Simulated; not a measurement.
**Charge state +2 of Ga_i (6-fold void) in GaN (P6_3mc)**

Wanted: the geometry of Ga_i (6-fold void) at charge +2 in GaN (P6_3mc), and the states that it brings. We take a cell of 72 host atoms with 1 Ga put in.

Main program and level: unnamed code; plane-wave PAW DFT, r2SCAN and HSE06; relaxation and single points of a defect supercell at fixed charge in a uniform background.

### 1. The structure

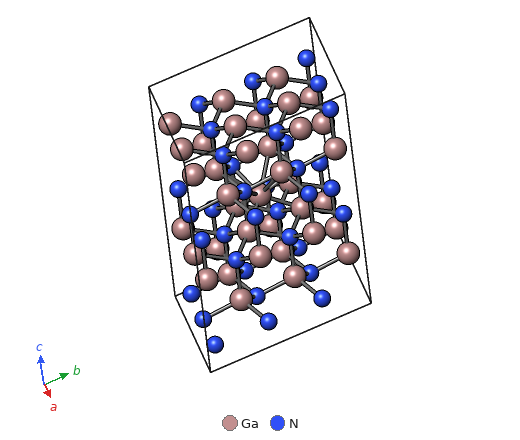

Start, viewed from a free direction; gallium pink, nitrogen blue. Bonds to atoms that aren't drawn are left out.

The cell holds 73 atoms: 37 Ga and 36 N. Cell: a = 9.549 Å, b = 9.549 Å, c = 10.367 Å, α = 90.0°, β = 90.0°, γ = 120.0°. It derives from GaN (space group P6_3mc). Nearest the centre at fractional (0.667, 0.667, 0.094): Ga73 at 0.00 Å, N60 at 2.08 Å, Ga62 at 2.08 Å, N68 at 2.08 Å, Ga70 at 2.08 Å, N36 at 2.08 Å, Ga38 at 2.08 Å, Ga41 at 2.45 Å. The cell carries charge +2.

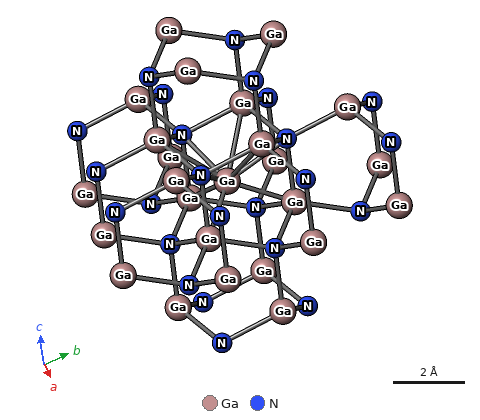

The atoms within 5 Å of the centre.

Structure file:

```xyz
73
Lattice="9.5493 0.0000 0.0000 -4.7746 8.2699 0.0000 0.0000 0.0000 10.3672" Properties=species:S:1:pos:R:3 pbc="T T T"
Ga    1.5915    0.9189    2.5871
Ga    0.0000    1.8377    5.1789
N     1.5915    0.9189    4.5403
N     0.0000    1.8377    1.9485
Ga    1.5915    0.9189    7.7707
Ga    0.0000    1.8377   10.3625
N     1.5915    0.9189    9.7239
N     0.0000    1.8377    7.1321
Ga    0.0000    3.6755    2.5871
Ga   -1.5916    4.5944    5.1789
N     0.0000    3.6755    4.5403
N    -1.5916    4.5944    1.9485
Ga    0.0000    3.6755    7.7707
Ga   -1.5916    4.5944   10.3625
N     0.0000    3.6755    9.7239
N    -1.5916    4.5944    7.1321
Ga   -1.5916    6.4322    2.5871
Ga   -3.1831    7.3510    5.1789
N    -1.5916    6.4322    4.5403
N    -3.1831    7.3510    1.9485
Ga   -1.5916    6.4322    7.7707
Ga   -3.1831    7.3510   10.3625
N    -1.5916    6.4322    9.7239
N    -3.1831    7.3510    7.1321
Ga    4.7747    0.9189    2.5871
Ga    3.1831    1.8377    5.1789
N     4.7747    0.9189    4.5403
N     3.1831    1.8377    1.9485
Ga    4.7747    0.9189    7.7707
Ga    3.1831    1.8377   10.3625
N     4.7747    0.9189    9.7239
N     3.1831    1.8377    7.1321
Ga    3.1832    3.6755    2.5871
Ga    1.5915    4.5944    5.1789
N     3.1832    3.6755    4.5403
N     1.5915    4.5944    1.9485
Ga    3.1832    3.6755    7.7707
Ga    1.5915    4.5944   10.3625
N     3.1832    3.6755    9.7239
N     1.5915    4.5944    7.1321
Ga    1.5916    6.4322    2.5871
Ga    0.0000    7.3510    5.1789
N     1.5916    6.4322    4.5403
N     0.0000    7.3510    1.9485
Ga    1.5916    6.4322    7.7707
Ga    0.0000    7.3510   10.3625
N     1.5916    6.4322    9.7239
N     0.0000    7.3510    7.1321
Ga    7.9577    0.9189    2.5871
Ga    6.3662    1.8377    5.1789
N     7.9577    0.9189    4.5403
N     6.3662    1.8377    1.9485
Ga    7.9577    0.9189    7.7707
Ga    6.3662    1.8377   10.3625
N     7.9577    0.9189    9.7239
N     6.3662    1.8377    7.1321
Ga    6.3662    3.6755    2.5871
Ga    4.7746    4.5944    5.1789
N     6.3662    3.6755    4.5403
N     4.7746    4.5944    1.9485
Ga    6.3662    3.6755    7.7707
Ga    4.7746    4.5944   10.3625
N     6.3662    3.6755    9.7239
N     4.7746    4.5944    7.1321
Ga    4.7746    6.4322    2.5871
Ga    3.1831    7.3510    5.1789
N     4.7746    6.4322    4.5403
N     3.1831    7.3510    1.9485
Ga    4.7746    6.4322    7.7707
Ga    3.1831    7.3510   10.3625
N     4.7746    6.4322    9.7239
N     3.1831    7.3510    7.1321
Ga    3.1831    5.5133    0.9719
```

The host's dielectric constants go in as inputs: (5.84, 5.84, 6.02) for the electrons alone, (10.10, 10.10, 11.18) with the ions, computed on the host (DFPT, PBEsol).

The cell's shortest repeat is 9.5 Å.

The total moment is held at 1 μB.

### 2. Relaxing the atoms, r2SCAN

Each atom starts 0.05 Å or so off its site in a random direction: a symmetric start keeps its symmetry, and would miss off-centre moves and Jahn–Teller distortions. Forces are taken at one point at (¼, ¼, ¼). The cell holds 2 electrons fewer than the neutral one, with a uniform background that keeps it neutral on the whole. The electron count is odd, so at least one spin is unpaired; this run locks the moment at 1 μB.

The input, qp2_M1.relax/input.yaml:

```yaml
crystal:
  lattice:
    - [3.18308641, 0.0, 0.0]
    - [-1.5915432, 2.75663369, 0.0]
    - [0.0, 0.0, 5.18358056]
  atoms:
    - { symbol: Ga, position: [0.666667, 0.333333, 0.499108] }
    - { symbol: Ga, position: [0.333333, 0.666667, 0.999108] }
    - { symbol: "N", position: [0.666667, 0.333333, 0.875892] }
    - { symbol: "N", position: [0.333333, 0.666667, 0.375892] }
  supercell: [3, 3, 2]
  defects:
    - { interstitial: { symbol: Ga, position: [0.666667, 0.666667, 0.09375] } }
total_charge: 2
basis:
  ecutwfc: 500
  xc_grid: 2
hamiltonian:
  xc: r2scan
kpoints:
  mp_grid: { grid: [1, 1, 1], shift: [0.25, 0.25, 0.25] }
magnetization:
  spin_polarized: true
  initial_magnetization: 1
  spin_locking: { lock_magnetization: hard }
scf:
  occupations: { method: fixed }
  max_iter: 60
output:
  forces: true
  charged_corrections:
    epsilon: [5.84, 5.84, 6.02]
    static_epsilon: [10.1, 10.1, 11.18]
    defect_position: [0.666667, 0.666667, 0.09375]
relax:
  f_tol: 0.02
  max_steps: 60
  random_displacement: { amplitude: 0.05, seed: 8973 }
checkpoint:
  write: "../qp2_M1.relax.run"
  compress: false
  write_wavefunctions: true
  write_every: 100000
```

Command:

```
$ dft run input.yaml --threads 32 --pin off --max-ram 84787MiB --backend cuda --events-out ev --progress --plain --runs-dir out --max-vram 78GiB
```

Numbers of over 12 decimals in the logs are rounded to 6 here.

Log:

```text
[... repeated set-up lines and file paths are left out, and long positions are rounded to six places ...]
Warning: This run holds its total moment fixed (magnetization.spin_locking.lock_magnetization: hard) and mixes its density by anderson or broyden (scf.mixing.algorithm, typed or taken by auto). [...]
Engine: dft, aarch64-unknown-linux-gnu
Pseudopotentials: kind: paw
Pseudopotential: Ga, paw, valence charge 13, recommended cutoff 500 eV (meta_gga), Ga.paw
Pseudopotential: N, paw, valence charge 5, recommended cutoff 500 eV (meta_gga), N.paw
Functional definition: r2SCAN
  parameter k0 = 0.174
  parameter k1 = 0.065
  parameter a1 = 4.9479
  exchange = r2scan_x(k0 = k0, k1 = k1, a1 = a1)
  correlation = r2scan_c
[...]
Crystal: 73 atoms, lattice volume = 818.710 Å³
Basis set: ecut = 500 eV, 20899 PW (Γ), exchange–correlation on 144×144×160 points (8 copies of the dense FFT grid, shifted against one another)
Bands: 403, of which v1, the nominal top of the filled ones, is band 330 counted from 1 (329 counted from 0)
Symmetry: 1 space group operations
k-points: 1
Non-local potential: Ga, projectors of the file, l = 0: 2, l = 1: 2, l = 2: 3, l = 3: 1
Non-local potential: N, projectors of the file, l = 0: 2, l = 1: 2, l = 2: 1
PAW form: soft (Blöchl's): semilocal exchange-correlation on the pseudo side does not see the compensation charge
PAW frozen core: Ga, regenerated for the run's functional (the file was generated under x = pbe(κ = 0.804, μ = 0.219515), c = pbe(β = 0.066725))
PAW frozen core: N, regenerated for the run's functional (the file was generated under x = pbe(κ = 0.804, μ = 0.219515), c = pbe(β = 0.066725))
PAW one-centre angular grid: Ga, 590 points (default); XC on 160 Gauss nodes
PAW one-centre angular grid: N, 302 points (default); XC on 160 Gauss nodes
Initial density: superposition of atomic densities (chi_scale 0.1, normalization cell, long waves kept (reshape's long-wave potential 0.21 eV rms))
Starting moments: Σ|m| = 1 μB on 73 of 73 sites
Initial wavefunctions: pseudopotential atomic-orbital guess
[...]
Functional: x = r2scan, c = r2scan; τ floored in thin density (d = 2e-4 eV/Å³)
SCF iter   1: F=—  HF=-154171.919084 eV  |Δ(HF+E_count)|=         —  Δρ=5.73e-2 (↑5.61e-2 ↓5.73e-2)  dr2=8.81e1  dr2_τ=2.62e0  dr2_m=1.18e-1  M=1.000 μB ∫|m|=1.101 μB  Hψ=2326
preconditioner: auto → Resta (q_TF=auto, 2.631 Å⁻¹)  ε∞=4.4  [insulator: Δε(μ)=1.715 eV  Ē_g=18.141 eV  n_scr=236 (ndim 8)  ℏωp=33.3 eV  f_vac=0.000  ε∞_Penn≈4.4]
spin=Collinear: Resta preconditioning applied to the charge; magnetization (m = ρ↑ − ρ↓) channel mixes plain (no charge-response kernel on spin).
SCF iter   2: F=—  HF=-154156.137618 eV  |Δ(HF+E_count)|=    1.58e1  Δρ=3.51e-2 (↑3.51e-2 ↓3.48e-2)  dr2=3.13e1  dr2_τ=1.42e-1  dr2_m=1.80e-3  M=1.000 μB ∫|m|=1.256 μB  Hψ=1539  κ⁻¹=1.0e0(r=1)
[...]
SCF iter  12: F=-154152.779015 eV  HF=-154152.779017 eV  |Δ(HF+E_count)|=   7.70e-7  Δρ=1.34e-5 (↑1.33e-5 ↓1.34e-5)  dr2=3.74e-6  dr2_τ=1.80e-8  dr2_m=9.23e-9  M=1.000 μB ∫|m|=1.229 μB  Hψ=2086
SCF 1 converged in 12 iterations: F = -154152.779015 eV  dr2 = 3.74e-6
  greatest PAW one-centre occupation: 0.996 electrons in one spin orbital (limit 2), on the Ga atom at site 72 (counted from 0), in its partial waves of l = 2
relax step   1: F+E_penalty+E_count = -154152.77901550 eV  Δ(F+E_penalty+E_count) = +0.000e0 eV  max|allowed force component| = 6.247e0 eV/Å  Δτ_max = 0.0000 Å  (12 SCF iters, dr2 threshold 1.00e-5 eV, accepted)
[... the SCF cycles and remarks between the steps are left out from here to the last step ...]
relax step   2: F+E_penalty+E_count = -154156.70363499 eV  Δ(F+E_penalty+E_count) = -3.925e0 eV  max|allowed force component| = 2.037e0 eV/Å  Δτ_max = 0.1540 Å  (8 SCF iters, dr2 threshold 1.00e-4 eV, accepted)
relax step   3: F+E_penalty+E_count = -154157.89865360 eV  Δ(F+E_penalty+E_count) = -1.195e0 eV  max|allowed force component| = 3.167e-1 eV/Å  Δτ_max = 0.2000 Å  (8 SCF iters, dr2 threshold 1.00e-4 eV, accepted)
relax step   4: F+E_penalty+E_count = -154157.91851209 eV  Δ(F+E_penalty+E_count) = -1.986e-2 eV  max|allowed force component| = 5.094e-1 eV/Å  Δτ_max = 0.0868 Å  (9 SCF iters, dr2 threshold 6.27e-6 eV, accepted)
relax step   5: F+E_penalty+E_count = -154157.94278154 eV  Δ(F+E_penalty+E_count) = -2.427e-2 eV  max|allowed force component| = 6.206e-2 eV/Å  Δτ_max = 0.0529 Å  (7 SCF iters, dr2 threshold 1.62e-5 eV, accepted)
[...]
SCF 6 converged in 8 iterations: F = -154157.943442 eV  dr2 = 2.72e-8
relax step   6: F+E_penalty+E_count = -154157.94344176 eV  Δ(F+E_penalty+E_count) = -6.602e-4 eV  max|allowed force component| = 1.030e-2 eV/Å  Δτ_max = 0.0066 Å  (8 SCF iters, accepted)
[...]
iter 1 solved again at ethr=4.21e-12 eV; its pass at ethr=3.10e-3 eV (dr2=2.78e-8 eV) is discarded
SCF iter   1: F=—  HF=-154157.943442 eV  |Δ(HF+E_count)|=         —  Δρ=1.09e-6 (↑1.09e-6 ↓1.08e-6)  dr2=2.72e-8  dr2_τ=1.85e-10  dr2_m=1.59e-10  M=1.000 μB ∫|m|=1.232 μB  Hψ=2899
[...]
SCF iter   2: F=-154157.943442 eV  HF=-154157.943442 eV  |Δ(HF+E_count)|=   5.50e-8  Δρ=8.54e-7 (↑8.51e-7 ↓8.54e-7)  dr2=1.69e-8  dr2_τ=1.00e-10  dr2_m=1.02e-11  M=1.000 μB ∫|m|=1.232 μB  Hψ=1629
SCF 7 converged in 2 iterations: F = -154157.943442 eV  dr2 = 1.69e-8
[...]
NSCF: frozen V_eff on 1 k-points
the band table was solved once a step of the walk had ended and its energy, with any forces and stress, was formed, with the checks that follow a solve (2886 applications of the Hamiltonian). They found nothing against the state; [...]
SCF converged after 2 iterations
Stability not checked: this state was not tested for a lower state beside it, because the mixer in use, unlike msr1, does not test its closes by its own steps (another_mixer; see scf.mixing.algorithm and scf.lower_state_search)
Magnetization: 1.0000 μB (330.0000 up, 329.0000 down)
Absolute magnetization: 1.2050 μB (∫|ρ↑−ρ↓|, with the PAW one-centre terms)
Spin contamination: 0.0040 ħ² per cell (⟨S²⟩ above its minimum at these occupations)
Per-site moments (μB) at R_I (Å): [(-8.464844453173565e-5, 0.798831), (0.000161839, 0.801038), (0.000418468, 0.800385), [... 6 left out ...]
Free energy (F): -154157.943442 eV
Harris-Foulkes:  -154157.943442 eV  (|F-HF|=5.55e-8)
Internal energy: -154157.943442 eV  (E = F + TS)
E sigma→0 (E₀):  -154157.943442 eV
Fermi energy:    11.661083 (↑ 11.661083, ↓ 9.441744) eV
--- Per-component energies (eV) ---
  E_band       = -415.236466
  E_kinetic    = 9000.854197
  E_local      = -71720.519584  (includes V_loc(G=0)·N_el)
  E_nonlocal   = 17576.850780
  E_hartree    = 33179.626708
  E_xc         = -4435.220539
  E_vxc        = -5214.466278  (∫ρ·V_xc dr)
  E_paw        = -78942.572498  (= ΣΔE_a)
  E_vpaw       = -16701.589390  (= ΣTr[D̂ρ^β])
  E_aug_tail   = -0.000849  (compensation charges beyond the density's cutoff)
  E_vtau       = 284.381727  (kinetic-family band-sum trace: ∫τ·v_τ [+ j·A + Jᵃ·Aᵃ] dr)
  E_ewald      = -58791.733747
  E_core_change = -25.227910  (= ΣΔE_core)
  E_smearing   = -0.000000  (= −TS)
  E_closure    = -0.000000  (closes the sum)
  E_deformation_potential = 36.890755  (in the stress; not in F)
  Σ components = -154157.943442   (vs F -154157.943442, Δ=0.00e0)
--- Forces (eV/Å), atoms counted from 1 ---
  atom   1  Ga    -0.00207031     0.00315453    -0.00046149
  atom   2  Ga     0.00063682    -0.00086744    -0.00294290
  [... 4 atoms left out ...]
  [... 67 more lines of this table ...]
  max |Σ_I F_I| component: 6.43e-4 eV/Å
--- Charged-cell corrections in eV (Makov–Payne, q = +2.000 e, ε = [10.100, 10.100, 11.180]) ---
  F (periodic)     = -154157.943442  (uncorrected; the corrections below are reported, never added to it)
  E_corr1          = +0.839777  (monopole, q²α_M/2ε̄L, of the cell on which ε is isotropic)
  F Makov-Payne    = -154157.103664  (F + E_corr1; no measured alignment; for a localised charge, not one spread in a band: unchecked)
  no potential alignment in this run, which stands beside a crystal: run the host's input off dft write-host-input, and read the two finished runs by dft place-levels (neither reads a slab, a wire or a sheet, whose cell leaves a vacuum)
--- Band table (eV) ---
  k-point 0 ↑: bands = ["-7.1499", "-6.8551", "-6.7709", "-6.7033", "-6.6196", "-6.5990", "-6.4978", "-6.4485", "-6.4241", "-6.3540", [... rest cut ...]
  k-point 0 ↓: bands = ["-7.0718", "-6.8239", "-6.7446", "-6.6687", "-6.5642", "-6.5566", "-6.4743", "-6.4283", "-6.3985", "-6.3389", [... rest cut ...]
--- Relaxed structure (6 steps of the walk, 6 accepted, 0 SCFs on fresh bases) ---
  F+E_penalty+E_count = -154157.94344176 eV   max|allowed force component| = 1.030e-2 eV/Å
  atoms:
    - { symbol: Ga, position: [0.222500, 0.110978, 0.250313] }
    - { symbol: Ga, position: [0.111390, 0.222137, 0.499126] }
    [... 4 atoms left out ...]
  [... 67 more lines of this table ...]
```

Elapsed: 10 s, on 1 × NVIDIA GB200 with 32 threads of Arm Neoverse V2, shared host; peak memory 2.4 GiB; 34 s of CPU time.

The steps of the relaxation:

```csv
step,energy less that of the first step (eV),largest force component (eV/Å)
1,0.0000,6.2473
2,-3.9246,2.0370
3,-5.1196,0.3167
4,-5.1395,0.5094
5,-5.1638,0.0621
6,-5.1644,0.0103
```

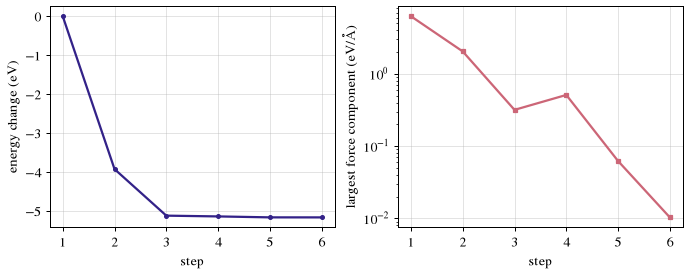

Energy and largest force along the relaxation.

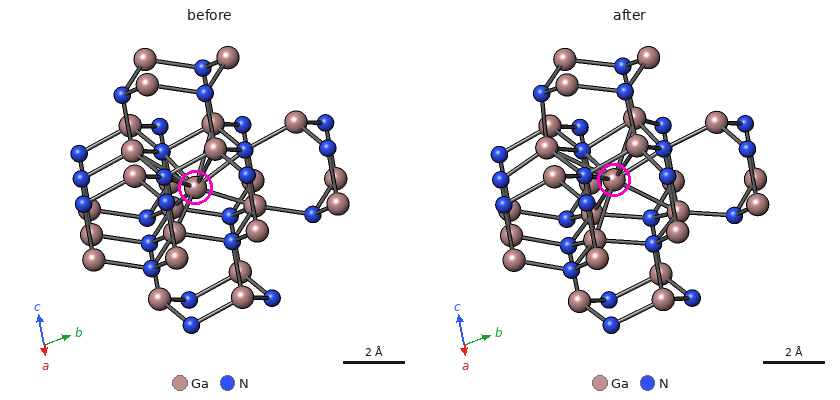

Before and after: the atoms that start within 5 Å of the centre. Ga73, which moves most, is ringed if it is among them.

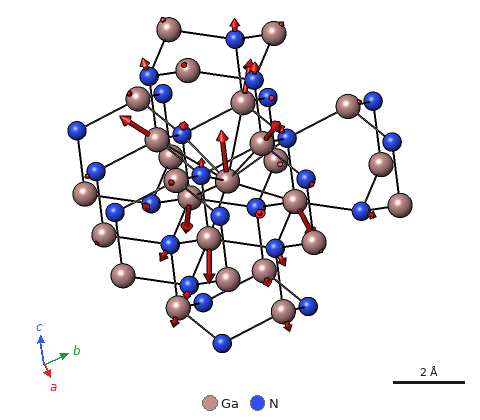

Displacements in the relaxation from the typed sites near the centre, exaggerated, the mean shift taken out; the longest in the cell stands for 0.29 Å.

The atoms that moved most (Å, from the sites as typed, ahead of the random displacement, the mean shift of all atoms taken out):

| atom | dx | dy | dz | length |
| --- | --- | --- | --- | --- |
| Ga73 | -0.001 | 0.002 | 0.288 | 0.288 |
| Ga65 | 0.153 | 0.083 | 0.164 | 0.239 |
| Ga33 | 0.004 | -0.173 | 0.163 | 0.238 |
| Ga41 | -0.145 | 0.083 | 0.165 | 0.235 |
| Ga70 | -0.002 | 0.073 | -0.213 | 0.225 |
| Ga62 | 0.058 | -0.034 | -0.214 | 0.224 |
| Ga38 | -0.065 | -0.035 | -0.211 | 0.224 |
| N43 | -0.018 | 0.011 | 0.086 | 0.088 |

The largest force component ends at 0.0103 eV/Å, within the tolerance of 0.02 eV/Å. The energy fell by 5.16 eV, counted from the randomly displaced start.

Neighbours of Ga73 at the end:

```csv
atom,distance (Å)
N68,1.957
N36,1.958
N60,1.958
Ga62,2.413
Ga70,2.414
Ga38,2.415
Ga41,2.498
Ga65,2.504
Ga33,2.504
```

(Part 1 of 2 ends here.)

[Logs are printed without paths, hosts, clocks, repeated set-up lines and the standing remarks that a program may print on its own settings, such as how far it seeks lower states.]

[Hosts, paths, dates, database ids (printed as entryN), source tags and the programs' standing remarks are cut or masked in the printed files.]

[A defect's name tells the site on which it was built; relaxed atoms can leave that site.]

[For some hosts the program warned that the k-mesh of the response run may be too coarse for force constants and the static dielectric constant; such warnings are not shown here.]
